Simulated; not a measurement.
# The band structure of CuI

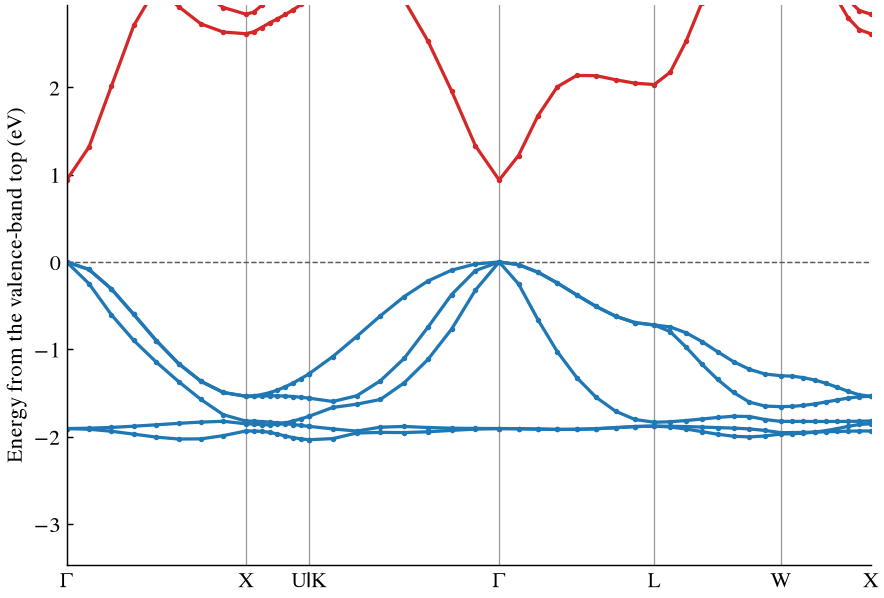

Marshite (CuI), cubic, space group F4̄3m (No. 216), with a = 6.063 Å. The plot shows bands computed with LDA (a plane-wave cutoff of 420 eV and 8 × 8 × 8 k-points). Dots are the computed points. Zero is the top of the valence band.

Both band edges lie at Γ on this path. The gap is 0.94 eV and direct on this path, to within 0.01 eV. The uppermost set of filled bands, five in number, spans 2.0 eV on these lines. Gaps from LDA tend to fall short of measured ones, often by a third or more. No spin–orbit coupling is included, which for I changes the bands noticeably.

| point | highest filled (eV) | lowest empty (eV) | difference (eV) |
| --- | --- | --- | --- |
| Γ | 0.00 | 0.94 | 0.94 |
| X | −1.54 | 2.61 | 4.15 |
| U | −1.28 | 3.01 | 4.29 |
| K | −1.28 | 3.01 | 4.29 |
| L | −0.72 | 2.03 | 2.75 |
| W | −1.30 | 4.46 | 5.76 |

Some of these levels lie outside the frame of the plot.

Measured cost of the runs behind these results (LDA, CuI, 2 atoms, k-mesh 8×8×8, cutoff 420 eV), all on 4 threads of Intel Xeon Platinum 8488C (Sapphire Rapids), shared host:

| run | dense mesh | wall time |
| --- | --- | --- |
| SCF | – | 0.89 s |
| SCF, dense-mesh levels and bands, from a saved state | 16×16×16 | 3.1 s |
